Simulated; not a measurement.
# S_i (4-fold void) (−1) in a 54-atom cell of ZnS (F-43m), part 2 of 2

Wanted: the geometry of S_i (4-fold void) at charge −1 in ZnS (F-43m), and the states that it brings. We take a cell of 54 host atoms with 1 S put in.

Plane-wave PAW DFT, r2SCAN; relaxation and single points of a defect supercell at fixed charge in a uniform background.

So far: Set-up; Relaxation, r2SCAN.

## Step 3: Levels and charges at this geometry

Level of this step: plane-wave PAW DFT, r2SCAN; single point of a charged defect supercell on the structure relaxed with r2SCAN; PAW set soft_1.

Defect states can disperse in a cell of this size, so the energy is taken again at a 2×2×2 shifted mesh, on the relaxed structure. This run also reports how far each state near the gap is spread, and the spin density at the nuclei.

The sampling is now a 2×2×2 shifted mesh.

qm1_M1.point/input.yaml

```yaml
crystal:
  checkpoint: "../qm1_M1.relax.run"
  host: checkpoint
total_charge: -1
basis:
  ecutwfc: 500
  xc_grid: 2
hamiltonian:
  xc: r2scan
  pseudopotentials: { kind: paw, paw: { folder: soft_1 } }
kpoints:
  mp_grid: { grid: [2, 2, 2], shift: [0.5, 0.5, 0.5] }
magnetization:
  spin_polarized: true
  initial_magnetization: 1
  spin_locking: { lock_magnetization: hard }
scf:
  occupations: { method: fermi_dirac, width: 0.01 }
  max_iter: 60
output:
  forces: true
  eigenvalues: true
  charged_corrections:
    epsilon: 6.09
    static_epsilon: 9.21
    defect_position: [0.083333, 0.75, 0.75]
  eigenstates: { localisation: true }
  populations: true
  efg: {}
checkpoint:
  read: "../qm1_M1.relax.run"
  write: "../qm1_M1.point.run"
  compress: false
  write_wavefunctions: false
  write_every: 100000
```

Started as:

```bash
dft run input.yaml --threads 8 --pin off --max-ram 15073MiB --backend cpu --events-out ev --progress --plain --runs-dir out
```

Numbers of over 12 decimals in the logs are rounded to 6 here.

Output:

```text
[...]
crystal.checkpoint: the structure is that of <dir>, a `relax` run, at its step 19: its result, under r2scan at a charge of -1 e; 55 atoms read, 0 with a starting moment; crystal.structure_sha256 for this input is
[...]
Crystal: 55 atoms, lattice volume = 1057.178 Å³
Basis set: ecut = 500 eV, 26813 PW (Γ), exchange–correlation on 180×180×180 points (8 copies of the dense FFT grid, shifted against one another)
Bands: 302, of which v1, the nominal top of the filled ones, is band 247 counted from 1 (246 counted from 0)
Symmetry: 1 space group operations
[...]
k-points: 4 of 8 (time reversal used)
[...]
Stability of the state it starts from, as read at its close in the collinear treatment: not read, because the mixer in use, unlike msr1, does not test its closes by its own steps (another_mixer); its run was given moments
Starting moments: Σ|m| = 1 μB on 55 of 55 sites; this step starts from the density that it was given
[...]
SCF iter  12: F=-115197.343816 eV  HF=-115197.343816 eV  |F-HF|=1.35e-9  |Δ(HF+E_count)|=   2.76e-8  Δρ=6.21e-7 (↑6.21e-7 ↓6.16e-7)  dr2=1.25e-8  dr2_τ=1.11e-10  dr2_m=1.87e-10  M=1.000 μB ∫|m|=1.165 μB  ethr=6.05e-12  ⟨swp⟩=3.8  Hψ=6724  notcnv=0
SCF 1 converged in 12 iterations: F = -115197.343816 eV  dr2 = 1.25e-8
[...]
this state was not tested for a lower state beside it, because the mixer in use, unlike msr1, does not test its closes by its own steps (another_mixer; see scf.mixing.algorithm and scf.lower_state_search)
SCF converged after 12 iterations
Magnetization: 1.0000 μB (247.0000 up, 246.0000 down)
Absolute magnetization: 1.1696 μB (∫|ρ↑−ρ↓|, with the PAW one-centre terms)
[...]
Per-site moments (μB) at R_I (Å): [(0.00101192, 0.927375), (0.00766075, 0.945992), (-0.000109768, 0.953015), [... 52 left out ...]
Free energy (F): -115197.343816 eV
[...]
Internal energy: -115197.343816 eV  (E = F + TS)
E sigma→0 (E₀):  -115197.343816 eV
Fermi energy:    8.204050 (↑ 8.412826, ↓ 7.635970) eV
[...]
--- Forces (eV/Å), atoms counted from 1 ---
  atom   1  Zn     0.01068107    -0.00241921     0.00511670
  atom   2  S     -0.01431073    -0.00747963    -0.02832691
  [... 2 atoms left out ...]
  atom   5  Zn     0.02453820     0.03089834    -0.00580316
  [... 4 atoms left out ...]
  atom  10  S     -0.04147586    -0.03554118    -0.03404554
  [... 1 atom left out ...]
  atom  12  S     -0.02001287     0.05550310    -0.03623571
  atom  13  Zn     0.01046104     0.00649383     0.04630422
  [... 2 atoms left out ...]
  atom  16  S     -0.00750410     0.01583041     0.02005797
  atom  17  Zn     0.03318916     0.02047417     0.02256862
  [... 17 atoms left out ...]
  atom  35  Zn     0.00461132     0.05447466     0.01212317
  [... 12 atoms left out ...]
  atom  48  S     -0.03388283    -0.02880943    -0.05112363
  [... 3 atoms left out ...]
  atom  52  S     -0.03857921    -0.03568803    -0.03700172
  [... 2 atoms left out ...]
  atom  55  S      0.10360492    -0.13957253    -0.03366219
  max |Σ_I F_I| component: 1.95e-4 eV/Å
--- PAW observables at the nuclei: V_zz in 10²¹ V/m², potentials from the cell's mean, atoms counted from 1 ---
  [... 8 lines on atoms farther from the defect left out ...]
  atom   5  Zn V_zz =    -4.377883   η = 0.2351   by run symmetry: allowed
            electrostatic potential = -3942.944848 V   contact ρ = 169876.094394 e/Å³   contact ρ_s (e/Å³): all electrons +0.319368, valence +0.314556
  [... 8 lines on atoms farther from the defect left out ...]
  atom  10  S  V_zz =    -1.352691   η = 0.0438   by run symmetry: allowed
[...]
atom  12  S  V_zz =    -3.795822   η = 0.9085   by run symmetry: allowed
[...]
atom  13  Zn V_zz =    -6.055064   η = 0.8510   by run symmetry: allowed
[...]
atom  16  S  V_zz =    -3.544100   η = 0.6413   by run symmetry: allowed
[...]
atom  17  Zn V_zz =    +1.138627   η = 0.3754   by run symmetry: allowed
[...]
atom  35  Zn V_zz =    +2.681421   η = 0.0968   by run symmetry: allowed
[...]
atom  48  S  V_zz =    -3.737025   η = 0.5436   by run symmetry: allowed
[...]
atom  52  S  V_zz =    -1.613087   η = 0.5832   by run symmetry: allowed
[...]
atom  55  S  V_zz =   +14.164103   η = 0.8280   by run symmetry: allowed
[...]
--- Charged-cell corrections in eV (Makov–Payne, q = -1.000 e, ε = 6.090 of the electrons, 9.210 with the ions) ---
[...]
E_corr1          = +0.335193  (monopole, q²α_M/2εL)
  F Makov-Payne    = n/a  (the rows are of the electrons' constant alone; dft place-levels tells what screens the charge)
[...]
--- Band table (eV; the first three rows and the last of 8) ---
[...]
[... further k-points left out ...]
--- Löwdin populations: 55 sites ---
  site symbol       q [e]    m [muB]
     0     Zn     10.6665    -0.0017
     1      S      7.1355     0.0079
  [... 2 atoms left out ...]
     4     Zn     10.6569     0.0041
  [... 4 atoms left out ...]
     9      S      7.1369     0.0073
  [... 1 atom left out ...]
    11      S      7.1163     0.0810
    12     Zn     10.6718     0.0000
  [... 2 atoms left out ...]
    15      S      7.1299     0.0369
    16     Zn     10.6770    -0.0000
  [... 17 atoms left out ...]
    34     Zn     10.6823     0.0200
  [... 12 atoms left out ...]
    47      S      7.1373    -0.0003
  [... 3 atoms left out ...]
    51      S      7.1325     0.0007
  [... 2 atoms left out ...]
    54      S      6.9264     0.3342
  spilling = 0.010983 (of n_electrons = 493.000000)
```

Run time: 4.5 min. Hardware: 8 threads of Arm Neoverse V2, shared host; peak memory 13 GiB.

In the SCF lines HF is the Harris–Foulkes energy and dr2 the Hartree energy of the density residual, in eV; the loop may stop once dr2 is under the threshold and the program's other checks hold. Hψ counts applications of the Hamiltonian.

Under r2SCAN at a 2×2×2 shifted mesh the largest force component on this structure is 0.15 eV/Å, so it isn't at rest in these settings.

States next to the filling edge at the first k-point, on the run's own zero (eigenstates.tsv). The participation number counts the atoms that a state is spread over, of 55; bands count from 0.

| spin | band | energy (eV) | occupation | participation | largest share on | share |
| --- | --- | --- | --- | --- | --- | --- |
| down | 240 | 5.344 | 1.00 | 30.7 | S54 | 0.11 |
| down | 241 | 5.477 | 1.00 | 22.0 | S54 | 0.13 |
| down | 242 | 5.698 | 1.00 | 33.2 | S16 | 0.08 |
| down | 243 | 5.804 | 1.00 | 18.4 | S54 | 0.17 |
| down | 244 | 6.231 | 1.00 | 3.7 | S55 | 0.50 |
| down | 245 | 6.423 | 1.00 | 8.0 | S55 | 0.25 |
| down | 246 | 8.600 | 0.00 | 6.9 | S54 | 0.28 |
| down | 247 | 8.896 | 0.00 | 52.0 | Zn45 | 0.03 |
| down | 248 | 9.582 | 0.00 | 47.3 | Zn45 | 0.03 |
| down | 249 | 9.706 | 0.00 | 43.6 | Zn51 | 0.05 |
| down | 250 | 9.848 | 0.00 | 39.7 | Zn13 | 0.07 |
| up | 241 | 5.388 | 1.00 | 27.9 | S54 | 0.11 |
| up | 242 | 5.668 | 1.00 | 34.4 | S16 | 0.07 |
| up | 243 | 5.745 | 1.00 | 25.1 | S54 | 0.13 |
| up | 244 | 6.116 | 1.00 | 3.8 | S55 | 0.50 |
| up | 245 | 6.299 | 1.00 | 8.3 | S55 | 0.25 |
| up | 246 | 7.799 | 1.00 | 6.1 | S54 | 0.28 |
| up | 247 | 8.887 | 0.00 | 51.9 | Zn45 | 0.03 |
| up | 248 | 9.578 | 0.00 | 47.6 | Zn45 | 0.03 |
| up | 249 | 9.699 | 0.00 | 44.3 | Zn51 | 0.05 |
| up | 250 | 9.838 | 0.00 | 39.7 | Zn13 | 0.07 |
| up | 251 | 9.928 | 0.00 | 46.6 | Zn41 | 0.04 |

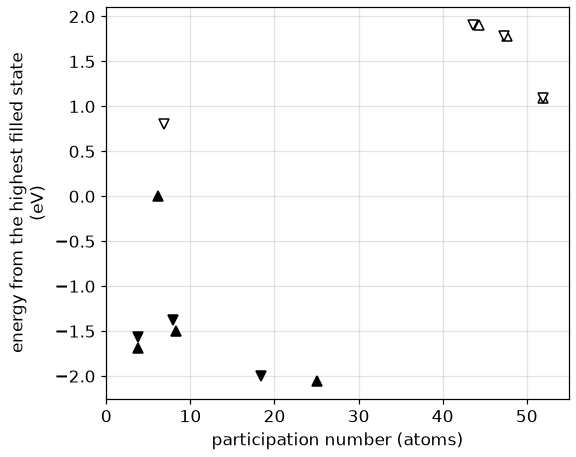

States next to the filling edge at the first k-point: energy against spread. Filled marks are occupied, open marks empty; triangles up and down are the spins.

Under r2SCAN at the first k-point of a 2×2×2 shifted mesh, the highest filled state is spin up, spread over 6 of 55 atoms, and the lowest empty one, 0.80 eV above it, is spin down, spread over 7 of 55 atoms.

Löwdin populations of the atoms near the centre, and their excess over far atoms of the same element, which can also hold differences between inequivalent host sites (the log counts sites from 0):

```csv
atom,distance from the centre (Å),electrons,excess
S55,1.32,6.926,-0.212
Zn35,2.12,10.682,0.004
Zn17,2.27,10.677,-0.002
Zn5,2.41,10.657,-0.022
Zn13,2.48,10.672,-0.007
S10,2.67,7.137,-0.001
S52,2.74,7.133,-0.006
S48,2.77,7.137,-0.001
```

The largest moments in the atoms' spheres: S54 0.25, S55 0.20, S12 0.06, S24 0.03, Zn35 0.03, S16 0.02 μB.

Contact couplings A = (2/3) μ0 ge μB gN μN ρs / (2S h), for each element's most abundant magnetic isotope:

| atom | isotope | distance from the centre (Å) | contact spin density (e/Å³) | A (MHz) |
| --- | --- | --- | --- | --- |
| S54 | 33S | 3.34 | 1.90 | 96.5 |
| S55 | 33S | 1.32 | 1.33 | 67.6 |
| Zn35 | 67Zn | 2.12 | 1.56 | 64.6 |
| S12 | 33S | 3.06 | 0.992 | 50.5 |
| S24 | 33S | 5.99 | 0.582 | 29.6 |
| Zn25 | 67Zn | 4.68 | 0.527 | 21.9 |
| Zn5 | 67Zn | 2.41 | 0.319 | 13.3 |
| S2 | 33S | 6.02 | 0.135 | 6.9 |
| S10 | 33S | 2.67 | 0.123 | 6.3 |
| Zn1 | 67Zn | 4.51 | -0.149 | -6.2 |

From the caveats of place-levels on the r2SCAN run of this state at a 2×2×2 shifted mesh, each cut to its opening words:

- charge −1 (1 μB): it parts from the run at its places by a charge that spreads by about 1.9 Å along one vector (1.6 Å or more is wide), by its potential at epsilon 6.09, taken [...]
- charge −1 (1 μB): the far atoms show a dipole or second moment of the defect's charge, for which the correction takes or leaves out 0.305 eV: further moments aren't read, and [...]
- charge −1 (1 μB): its sublattices stand up to 0.0083 Å off the host's, which by the two runs' forces adds about +0.01 eV to its energy against the host's, and moves the band [...]
- charge −1 (1 μB): its displacements don't fall off away from the defect: farther atoms stand 0.05 Å off the host's places
- charge −1 (1 μB): flagged: stability check not made

## Step 4: Outcome

```
charge                                                                 : −1
total moment                                                           : 1.00 μB, locked in the input
energy gained in the first finished relaxation of this state as set up : 2.59 eV, from the start as set up
largest displacement from the places given at the start                : 1.33 Å
neighbours of S55                                                      : Zn 2.19, Zn 2.32, Zn 2.43, S 2.48, S 2.79, S 2.91 Å
highest filled state at the first k-point                              : spin up, spread over 6 of 55 atoms
lowest empty state at the first k-point                                : 0.80 eV above it, spin down, spread over 7 of 55 atoms
largest moment in an atom's sphere                                     : 0.25 μB on S54
```

What this shows: At charge −1 the cell relaxes by 2.59 eV from its start (a figure that depends in part on that start) in its first finished relaxation; after the last one (r2SCAN) atoms stand up to 1.33 Å from the places given at the start; at the first k-point the highest filled state is spread over 6 of 55 atoms and the lowest empty one lies 0.80 eV above it. place-levels (r2SCAN) holds charge −1 at 1 μB, and puts (0/−1) at 3.64 eV (no change of the lowest state) and (−1/−2) at 1.97 eV (no change of the lowest state) above the valence top, with a gap of 2.70 eV. The energy fell by 2.588 eV from the randomly displaced start; against the sites as typed, S55 ends farthest off, by 1.33 Å, once the mean shift is taken out. S55 ends 1.32 Å from where it was put, so the defect's name tells the start alone. Against a neutral run at the same places, place-levels reads the difference in charge as wide (1.89 Å where it is widest against the cell, wide from 1.62 Å); the carrier so read can be that of either run. Limits: r2SCAN makes the gap too small and tends to spread out bound carriers; force components of up to 0.15 eV/Å remain in a run at the final settings.

[Logs are printed without paths, hosts, clocks, repeated set-up lines and the standing remarks that a program may print on its own settings, such as how far it seeks lower states.]

[Hosts, paths, dates, database ids (printed as entryN), source tags and the programs' standing remarks are cut or masked in the printed files.]

[A defect's name tells the site on which it was built; relaxed atoms can leave that site.]

[For some hosts the program warned that the k-mesh of the response run may be too coarse for force constants and the static dielectric constant; such warnings are not shown here.]
